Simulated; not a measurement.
**H_i (antibonding, by N) in GaN (P6_3mc), charge −1**

Aim: the structure, spin and electronic states of H_i (antibonding, by N) in GaN (P6_3mc) with charge −1. The model is a cell of 72 host atoms with 1 H put in.

Main program and level: unnamed code; plane-wave PAW DFT, PBE; relaxation and single points of a defect supercell at fixed charge in a uniform background.

**1. Starting point**

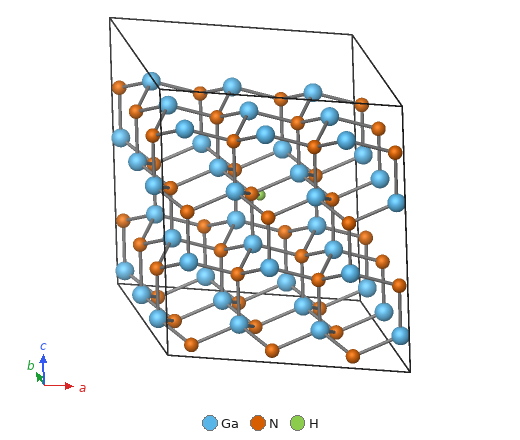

The starting structure, seen slightly off an axis (gallium blue, nitrogen orange, hydrogen green). Some periodic images of atoms are drawn too.

The cell holds 73 atoms: 36 Ga, 36 N and 1 H. Its edges and angles: a = 9.656 Å, b = 9.656 Å, c = 10.487 Å, α = 90.0°, β = 90.0°, γ = 120.0°. It derives from GaN (space group P6_3mc). Nearest the centre at fractional (0.614, 0.562, 0.405): H73 at 0.00 Å, N35 at 1.04 Å, Ga58 at 1.89 Å, Ga34 at 1.89 Å, Ga33 at 1.91 Å, N67 at 2.44 Å, N43 at 2.44 Å, N60 at 2.79 Å. The cell carries charge −1.

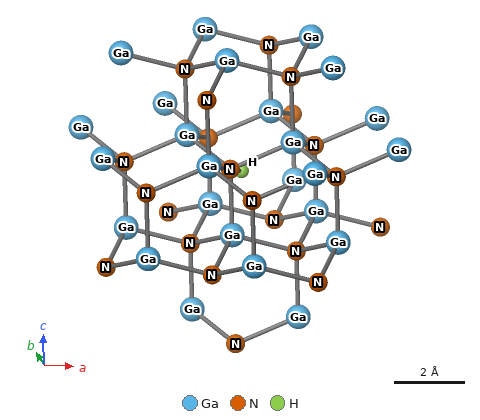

The atoms within 5 Å of the centre.

Structure file:

```xyz
73
Lattice="9.6559 0.0000 0.0000 -4.8279 8.3622 0.0000 0.0000 0.0000 10.4871" Properties=species:S:1:pos:R:3 pbc="T T T"
Ga    1.6093    0.9291    2.6172
Ga    0.0000    1.8583    5.2390
N     1.6093    0.9291    4.5926
N     0.0000    1.8583    1.9709
Ga    1.6093    0.9291    7.8608
Ga    0.0000    1.8583   10.4825
N     1.6093    0.9291    9.8362
N     0.0000    1.8583    7.2144
Ga    0.0000    3.7165    2.6172
Ga   -1.6093    4.6457    5.2390
N     0.0000    3.7165    4.5926
N    -1.6093    4.6457    1.9709
Ga    0.0000    3.7165    7.8608
Ga   -1.6093    4.6457   10.4825
N     0.0000    3.7165    9.8362
N    -1.6093    4.6457    7.2144
Ga   -1.6093    6.5040    2.6172
Ga   -3.2186    7.4331    5.2390
N    -1.6093    6.5040    4.5926
N    -3.2186    7.4331    1.9709
Ga   -1.6093    6.5040    7.8608
Ga   -3.2186    7.4331   10.4825
N    -1.6093    6.5040    9.8362
N    -3.2186    7.4331    7.2144
Ga    4.8279    0.9291    2.6172
Ga    3.2186    1.8583    5.2390
N     4.8279    0.9291    4.5926
N     3.2186    1.8583    1.9709
Ga    4.8279    0.9291    7.8608
Ga    3.2186    1.8583   10.4825
N     4.8279    0.9291    9.8362
N     3.2186    1.8583    7.2144
Ga    3.2186    3.7165    2.6172
Ga    1.6093    4.6457    5.2390
N     3.2186    3.7165    4.5926
N     1.6093    4.6457    1.9709
Ga    3.2186    3.7165    7.8608
Ga    1.6093    4.6457   10.4825
N     3.2186    3.7165    9.8362
N     1.6093    4.6457    7.2144
Ga    1.6093    6.5040    2.6172
Ga    0.0000    7.4331    5.2390
N     1.6093    6.5040    4.5926
N     0.0000    7.4331    1.9709
Ga    1.6093    6.5040    7.8608
Ga    0.0000    7.4331   10.4825
N     1.6093    6.5040    9.8362
N     0.0000    7.4331    7.2144
Ga    8.0466    0.9291    2.6172
Ga    6.4372    1.8583    5.2390
N     8.0466    0.9291    4.5926
N     6.4372    1.8583    1.9709
Ga    8.0466    0.9291    7.8608
Ga    6.4372    1.8583   10.4825
N     8.0466    0.9291    9.8362
N     6.4372    1.8583    7.2144
Ga    6.4372    3.7165    2.6172
Ga    4.8279    4.6457    5.2390
N     6.4372    3.7165    4.5926
N     4.8279    4.6457    1.9709
Ga    6.4372    3.7165    7.8608
Ga    4.8279    4.6457   10.4825
N     6.4372    3.7165    9.8362
N     4.8279    4.6457    7.2144
Ga    4.8279    6.5040    2.6172
Ga    3.2186    7.4331    5.2390
N     4.8279    6.5040    4.5926
N     3.2186    7.4331    1.9709
Ga    4.8279    6.5040    7.8608
Ga    3.2186    7.4331   10.4825
N     4.8279    6.5040    9.8362
N     3.2186    7.4331    7.2144
H     3.2186    4.6986    4.2516
```

Known beforehand: the electronic dielectric constant, (5.83, 5.83, 6.02), and the static one, (10.10, 10.10, 11.19), computed on the host (DFPT, PBEsol, on the r2SCAN cell), and a cell off the functional's own equilibrium shifts the ionic part.

The cell's shortest repeat is 9.7 Å.

**2. Relaxation, PBE**

Random displacements of about 0.05 Å break the site symmetry at the start, so that the relaxation can reach a distorted minimum if there is one. Forces are taken at the zone centre alone. The cell holds 1 electron more than the neutral one, with a uniform background that keeps it neutral on the whole.

qm1.relax_smeared/input.yaml

```yaml
crystal:
  lattice:
    - [3.21862135, 0.0, 0.0]
    - [-1.60931067, 2.78740785, 0.0]
    - [0.0, 0.0, 5.243534]
  atoms:
    - { symbol: Ga, position: [0.66666667, 0.33333333, 0.49913687] }
    - { symbol: Ga, position: [0.33333333, 0.66666667, 0.99913687] }
    - { symbol: "N", position: [0.66666667, 0.33333333, 0.87586313] }
    - { symbol: "N", position: [0.33333333, 0.66666667, 0.37586313] }
  supercell: [3, 3, 2]
  defects:
    - { interstitial: { symbol: H, position: [0.614274, 0.561881, 0.405413] } }
total_charge: -1
basis:
  ecutwfc: 420
  xc_grid: 2
hamiltonian:
  xc: pbe
  pseudopotentials: { kind: paw, paw: { folder: soft_1 } }
kpoints:
  mp_grid: { grid: [1, 1, 1] }
scf:
  occupations: { method: fermi_dirac, width: 0.01 }
  max_iter: 80
output:
  forces: true
  charged_corrections: { epsilon: [5.83, 5.83, 6.02], static_epsilon: [10.1, 10.1, 11.19] }
relax:
  f_tol: 0.01
  max_steps: 80
  random_displacement: { amplitude: 0.05, seed: 4128 }
checkpoint:
  write: "../qm1.relax_smeared.run"
  compress: false
  write_wavefunctions: true
  write_every: 100000
```

Launch:

```bash
> dft run input.yaml --threads 4 --pin off --max-ram 11304MiB --backend cpu --events-out ev --progress --plain --runs-dir out
```

Numbers of over 12 decimals in the logs are rounded to 6 here.

Log:

```text
[... repeated set-up lines and file paths are left out, and long positions are rounded to six places ...]
Engine: dft, aarch64-unknown-linux-gnu
Pseudopotentials: kind: paw
Pseudopotential: Ga, paw, valence charge 13, recommended cutoff 420 eV (normal), soft_1/Ga.paw
Pseudopotential: N, paw, valence charge 5, recommended cutoff 420 eV (normal), soft_1/N.paw
Pseudopotential: H, paw, valence charge 1, recommended cutoff 420 eV (normal), soft_1/H.paw
Functional definition: PBE
  parameter kappa = 0.804
  parameter beta = 0.066725
  exchange = pbe_x(kappa = kappa, mu = beta*pi^2/3)
  correlation = pbe_c(beta = beta)
Crystal: 73 atoms, lattice volume = 846.773 Å³
Basis set: ecut = 420 eV, 16529 PW (Γ), exchange–correlation on 144×144×144 points (8 copies of the dense FFT grid, shifted against one another)
Bands: 398, of which v1, the nominal top of the filled ones, is band 325 counted from 1 (324 counted from 0)
Symmetry: 1 space group operations
k-points: 1
Non-local potential: Ga, projectors of the file, l = 0: 2, l = 1: 2, l = 2: 3, l = 3: 1
Non-local potential: N, projectors of the file, l = 0: 2, l = 1: 2, l = 2: 1
Non-local potential: H, projectors of the file, l = 0: 2, l = 1: 1
PAW form: soft (Blöchl's): semilocal exchange-correlation on the pseudo side does not see the compensation charge
PAW one-centre angular grid: Ga, 590 points (default); XC on 64 Gauss nodes
PAW one-centre angular grid: N, 110 points (default); XC on 64 Gauss nodes
PAW one-centre angular grid: H, 110 points (default); XC on 64 Gauss nodes
Initial density: superposition of atomic densities (chi_scale 0.1, normalization cell, long waves kept (reshape's long-wave potential 0.05 eV rms))
Initial wavefunctions: pseudopotential atomic-orbital guess
Functional: x = pbe(κ = 0.804, μ = 0.219515), c = pbe(β = 0.066725)
SCF iter   1: F=—  HF=-150065.194492 eV  |F-HF|=—  |Δ(HF+E_count)|=         —  Δρ=1.08e-1  dr2=9.24e1  ethr=3.10e-3  ⟨swp⟩=6.0  Hψ=1333  notcnv=0
preconditioner: auto → Resta (q_TF=auto, 2.611 Å⁻¹)  ε∞=4.9  [insulator: Δε(μ)=2.064 eV  Ē_g=16.505 eV  σ=0.010 eV  W_gap=1.00  n_scr=242 (ndim 8)  ℏωp=32.5 eV  f_vac=0.000  D(μ)=0.00/eV (n_scr^D=0)  ε∞_Penn≈4.9]
SCF iter   2: F=—  HF=-150042.225872 eV  |F-HF|=—  |Δ(HF+E_count)|=    2.30e1  Δρ=4.55e-2  dr2=9.63e0  ethr=3.10e-3  ⟨swp⟩=2.0  Hψ=787  notcnv=0  defer=69
SCF iter   3: F=—  HF=-150040.830251 eV  |F-HF|=—  |Δ(HF+E_count)|=    1.40e0  Δρ=1.90e-2  dr2=1.87e0  ethr=1.48e-3  ⟨swp⟩=2.0  Hψ=462  notcnv=0  defer=69
SCF iter   4: F=—  HF=-150040.701871 eV  |F-HF|=—  |Δ(HF+E_count)|=   1.28e-1  Δρ=3.30e-3  dr2=1.14e-1  ethr=2.88e-4  ⟨swp⟩=5.0  Hψ=660  notcnv=0  defer=69
SCF iter   5: F=—  HF=-150040.654196 eV  |F-HF|=—  |Δ(HF+E_count)|=   4.77e-2  Δρ=2.62e-3  dr2=3.68e-2  ethr=1.75e-5  ⟨swp⟩=2.0  Hψ=657  notcnv=0  defer=69
SCF iter   6: F=—  HF=-150040.678987 eV  |F-HF|=—  |Δ(HF+E_count)|=   2.48e-2  Δρ=5.93e-4  dr2=2.54e-3  ethr=5.65e-6  ⟨swp⟩=2.0  Hψ=658  notcnv=0  defer=69
SCF iter   7: F=—  HF=-150040.681018 eV  |F-HF|=—  |Δ(HF+E_count)|=   2.03e-3  Δρ=1.19e-4  dr2=1.26e-4  ethr=3.90e-7  ⟨swp⟩=2.0  Hψ=658  notcnv=0  defer=69
SCF iter   8: F=—  HF=-150040.681467 eV  |F-HF|=—  |Δ(HF+E_count)|=   4.49e-4  Δρ=6.53e-5  dr2=2.38e-5  ethr=1.94e-8  ⟨swp⟩=2.0  Hψ=723  notcnv=0  defer=69
SCF iter   9: F=—  HF=-150040.681455 eV  |F-HF|=—  |Δ(HF+E_count)|=   1.24e-5  Δρ=2.09e-5  dr2=3.04e-6  ethr=3.66e-9  ⟨swp⟩=3.0  Hψ=660  notcnv=0  defer=69
SCF iter  10: F=-150040.681457 eV  HF=-150040.681456 eV  |F-HF|=2.63e-7  |Δ(HF+E_count)|=   1.38e-6  Δρ=5.53e-6  dr2=2.43e-7  ethr=3.85e-10  ⟨swp⟩=4.0  Hψ=1302  notcnv=0
SCF 1 converged in 10 iterations: F = -150040.681457 eV  dr2 = 2.43e-7
  greatest PAW one-centre occupation: 0.996 electrons in one spin orbital (limit 2), on the Ga atom at site 33 (counted from 0), in its partial waves of l = 2
relax step   1: F+E_penalty+E_count = -150040.68145655 eV  Δ(F+E_penalty+E_count) = +0.000e0 eV  max|allowed force component| = 3.797e0 eV/Å  Δτ_max = 0.0000 Å  (10 SCF iters, dr2 threshold 2.50e-6 eV, accepted)
[... the SCF cycles and remarks between the steps are left out from here to the last step ...]
relax step   2: F+E_penalty+E_count = -150042.54268425 eV  Δ(F+E_penalty+E_count) = -1.861e0 eV  max|allowed force component| = 1.397e0 eV/Å  Δτ_max = 0.1252 Å  (7 SCF iters, dr2 threshold 1.00e-4 eV, accepted)
relax step   3: F+E_penalty+E_count = -150043.12169167 eV  Δ(F+E_penalty+E_count) = -5.790e-1 eV  max|allowed force component| = 7.344e-1 eV/Å  Δτ_max = 0.1188 Å  (6 SCF iters, dr2 threshold 1.00e-4 eV, accepted)
relax step   4: F+E_penalty+E_count = -150043.14110144 eV  Δ(F+E_penalty+E_count) = -1.941e-2 eV  max|allowed force component| = 2.697e-1 eV/Å  Δτ_max = 0.0952 Å  (5 SCF iters, dr2 threshold 7.30e-5 eV, accepted)
relax step   5: F+E_penalty+E_count = -150043.15320803 eV  Δ(F+E_penalty+E_count) = -1.211e-2 eV  max|allowed force component| = 9.930e-2 eV/Å  Δτ_max = 0.0378 Å  (5 SCF iters, dr2 threshold 9.81e-6 eV, accepted)
relax step   6: F+E_penalty+E_count = -150043.15475523 eV  Δ(F+E_penalty+E_count) = -1.547e-3 eV  max|allowed force component| = 6.342e-2 eV/Å  Δτ_max = 0.0206 Å  (5 SCF iters, dr2 threshold 1.33e-6 eV, accepted)
relax step   7: F+E_penalty+E_count = -150043.15498901 eV  Δ(F+E_penalty+E_count) = -2.338e-4 eV  max|allowed force component| = 1.932e-2 eV/Å  Δτ_max = 0.0128 Å  (5 SCF iters, dr2 threshold 5.45e-7 eV, accepted)
SCF iter   1: F=—  HF=-150043.154847 eV  |F-HF|=—  |Δ(HF+E_count)|=         —  Δρ=9.59e-5  dr2=3.48e-5  ethr=6.52e-8  ⟨swp⟩=4.0  Hψ=976  notcnv=0  defer=69
SCF iter   2: F=—  HF=-150043.155014 eV  |F-HF|=—  |Δ(HF+E_count)|=   1.67e-4  Δρ=4.85e-5  dr2=8.61e-6  ethr=5.35e-9  ⟨swp⟩=2.0  Hψ=783  notcnv=0  defer=69
SCF iter   3: F=—  HF=-150043.155013 eV  |F-HF|=—  |Δ(HF+E_count)|=   8.64e-7  Δρ=1.17e-5  dr2=1.04e-6  ethr=1.32e-9  ⟨swp⟩=3.0  Hψ=655  notcnv=0  defer=69
SCF iter   4: F=-150043.155013 eV  HF=-150043.155013 eV  |F-HF|=2.48e-8  |Δ(HF+E_count)|=   1.59e-7  Δρ=3.16e-6  dr2=8.37e-8  ethr=1.54e-11  ⟨swp⟩=3.0  Hψ=1415  notcnv=0
SCF 8 converged in 4 iterations: F = -150043.155013 eV  dr2 = 8.37e-8
relax step   8: F+E_penalty+E_count = -150043.15501312 eV  Δ(F+E_penalty+E_count) = -2.411e-5 eV  max|allowed force component| = 1.357e-3 eV/Å  Δτ_max = 0.0024 Å  (4 SCF iters, accepted)
NSCF: frozen V_eff on 1 k-points
the band table was solved once a step of the walk had ended and its energy, with any forces and stress, was formed, with the checks that follow a solve (1342 applications of the Hamiltonian). They found nothing against the state; [...]
SCF converged after 4 iterations
Free energy (F): -150043.155013 eV
Harris-Foulkes:  -150043.155013 eV  (|F-HF|=2.48e-8)
Internal energy: -150043.155013 eV  (E = F + TS)
E sigma→0 (E₀):  -150043.155013 eV
Fermi energy:    11.850999 eV
--- Per-component energies (eV) ---
  E_band       = -401.108904
  E_kinetic    = 8689.381230
  E_local      = -51862.162583  (includes V_loc(G=0)·N_el)
  E_nonlocal   = -1968.259389
  E_hartree    = 32583.128013
  E_xc         = -4417.582430
  E_vxc        = -4731.653449  (∫ρ·V_xc dr)
  E_paw        = -76482.781154  (= ΣΔE_a)
  E_vpaw       = -15694.701576  (= ΣTr[D̂ρ^β])
  E_aug_tail   = 0.027497  (compensation charges beyond the density's cutoff)
  E_ewald      = -56584.906197
  E_smearing   = -0.000000  (= −TS)
  E_closure    = 0.000000  (closes the sum)
  E_deformation_potential = -17.533177  (in the stress; not in F)
  Σ components = -150043.155013   (vs F -150043.155013, Δ=0.00e0)
--- Forces (eV/Å), atoms counted from 1 ---
  atom   1  Ga    -0.00015707    -0.00047043     0.00019762
  atom   2  Ga     0.00003673     0.00008437    -0.00009086
  [... 30 atoms left out ...]
  atom  33  Ga     0.00002951    -0.00080487    -0.00028502
  atom  34  Ga     0.00033438     0.00001126    -0.00016426
  atom  35  N     -0.00049807     0.00134808     0.00090244
  atom  36  N     -0.00014201    -0.00004140    -0.00003710
  [... 6 atoms left out ...]
  atom  43  N     -0.00016741    -0.00002354     0.00027941
  [... 14 atoms left out ...]
  atom  58  Ga    -0.00006328    -0.00003834    -0.00007582
  [... 1 atom left out ...]
  atom  60  N      0.00013613     0.00004866    -0.00009012
  [... 5 atoms left out ...]
  atom  66  Ga     0.00007951     0.00006881     0.00079616
  atom  67  N      0.00007820     0.00003897     0.00011851
  [... 5 atoms left out ...]
  atom  73  H      0.00026835    -0.00053166     0.00037008
  max |Σ_I F_I| component: 6.51e-4 eV/Å
--- Charged-cell corrections in eV (Makov–Payne, q = -1.000 e, ε = [10.100, 10.100, 11.190]) ---
  F (periodic)     = -150043.155013  (uncorrected; the corrections below are reported, never added to it)
  E_corr1          = +0.207538  (monopole, q²α_M/2ε̄L, of the cell on which ε is isotropic)
  F Makov-Payne    = -150042.947475  (F + E_corr1; no measured alignment; for a localised charge, not one spread in a band: unchecked)
  no potential alignment in this run, which stands beside a crystal: run the host's input off dft write-host-input, and read the two finished runs by dft place-levels (neither reads a slab, a wire or a sheet, whose cell leaves a vacuum)
--- Band table (eV) ---
  k-point 0: bands = ["-7.0571", "-6.3589", "-5.9409", "-5.9354", [... 390 left out ...] "18.0526", "18.0917", "18.1321", "18.2245"]
--- Relaxed structure (8 steps of the walk, 8 accepted, 0 SCFs on fresh bases) ---
  F+E_penalty+E_count = -150043.15501312 eV   max|allowed force component| = 1.357e-3 eV/Å
  atoms:
    - { symbol: Ga, position: [0.220504, 0.109612, 0.248635] }
    - { symbol: Ga, position: [0.109101, 0.221478, 0.501066] }
    [... 30 atoms left out ...]
    - { symbol: Ga, position: [0.552897, 0.439366, 0.235764] }
    - { symbol: Ga, position: [0.433272, 0.558155, 0.506583] }
    - { symbol: N, position: [0.571329, 0.476226, 0.427441] }
    - { symbol: N, position: [0.442695, 0.554135, 0.186264] }
    [... 6 atoms left out ...]
    - { symbol: N, position: [0.553653, 0.777555, 0.439104] }
    [... 14 atoms left out ...]
    - { symbol: Ga, position: [0.791302, 0.558160, 0.506578] }
    [... 1 atom left out ...]
    - { symbol: N, position: [0.777867, 0.554135, 0.186264] }
    [... 5 atoms left out ...]
    - { symbol: Ga, position: [0.777458, 0.888498, 0.501551] }
    - { symbol: N, position: [0.890326, 0.777559, 0.439105] }
    [... 5 atoms left out ...]
    - { symbol: H, position: [0.630038, 0.593694, 0.395478] }
```

Run time: 53 s. Hardware: 4 threads of Arm Neoverse V2, shared host; peak memory 1.4 GiB.

Relaxation path:

```tsv
step	energy less that of the first step (eV)	largest force component (eV/Å)
1	0.0000	3.7967
2	-1.8612	1.3966
3	-2.4402	0.7344
4	-2.4596	0.2697
5	-2.4718	0.0993
6	-2.4733	0.0634
7	-2.4735	0.0193
8	-2.4736	0.0014
```

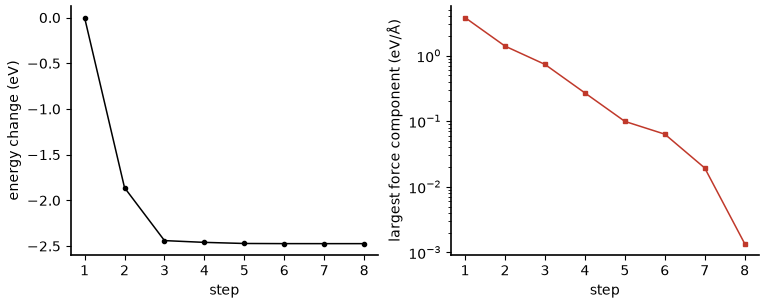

Energy and largest force along the relaxation.

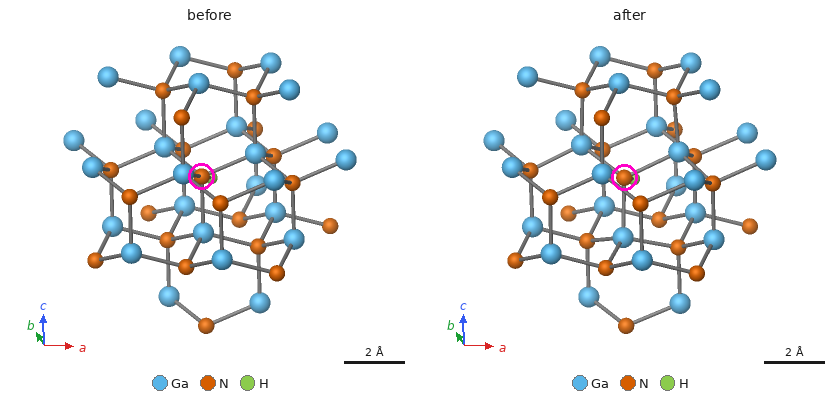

Before and after: the atoms that start within 5 Å of the centre. N35, which moves most, is ringed if it is among them.

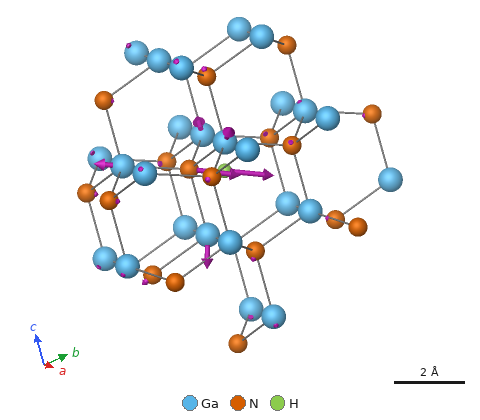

Displacements in the relaxation from the typed sites near the centre, exaggerated, the mean shift taken out; the longest in the cell stands for 0.29 Å.

The atoms that moved most (Å, from the sites as typed, ahead of the random displacement, the mean shift of all atoms taken out):

```tsv
atom	dx	dy	dz	length
N35	0.000	0.264	-0.113	0.287
H73	0.000	0.264	-0.107	0.285
Ga33	0.000	-0.044	-0.148	0.154
Ga34	-0.119	0.020	0.070	0.140
Ga58	0.119	0.020	0.070	0.140
Ga26	0.000	-0.116	0.045	0.124
N28	0.000	-0.039	-0.020	0.044
N40	-0.013	-0.004	0.030	0.033
```

The largest force component ends at 0.0014 eV/Å, within the tolerance of 0.01 eV/Å. The energy fell by 2.47 eV, counted from the randomly displaced start.

Neighbours of H73 at the end:

```tsv
atom	distance (Å)
N35	1.038
Ga34	2.106
Ga58	2.106
Ga33	2.114
N43	2.284
N67	2.284
Ga41	2.700
Ga65	2.700
Ga66	2.705
N36	2.746
N60	2.746
```

[end of part 1 of 2]

[Logs are printed without paths, hosts, clocks, repeated set-up lines and the standing remarks that a program may print on its own settings, such as how far it seeks lower states.]

[Hosts, paths, dates, database ids (printed as entryN), source tags and the programs' standing remarks are cut or masked in the printed files.]

[A defect's name tells the site on which it was built; relaxed atoms can leave that site.]

[For some hosts the program warned that the k-mesh of the response run may be too coarse for force constants and the static dielectric constant; such warnings are not shown here.]
